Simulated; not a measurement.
# Atoms in HfSi

HfSi (space group Pnma, No. 62), with a = 6.863 Å, b = 3.775 Å and c = 5.225 Å. The picture shows the structure after relaxing cell and atoms with r²SCAN.

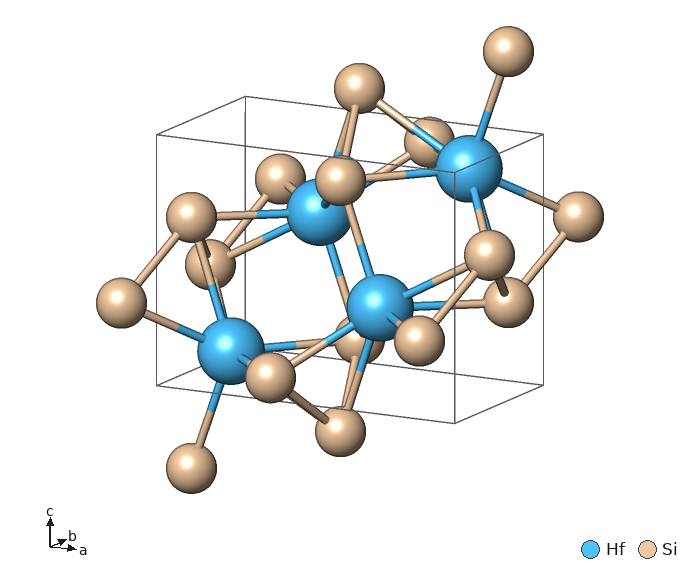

The frame is the conventional cell. Atoms beyond the cell are drawn where they complete the neighbours of those inside.

Around each Hf lie seven Si, five at 2.70–2.71 Å and two at 2.83–2.88 Å. Each Si is bound to seven Hf and two Si. Taken together, the bonds run through the whole crystal in three dimensions.

The conventional cell holds 4 formula units in 135.4 Å³, which makes a density of 10.14 g/cm³. The structure is taken as given: this run doesn't tell whether it is the form that the compound takes at room conditions.

Cost of the run (cell relaxation, r2SCAN, HfSi, 8 atoms, k-mesh 6×10×8, cutoff 500 eV): 11 min of wall time on 1 thread of Arm Neoverse V2, shared host.
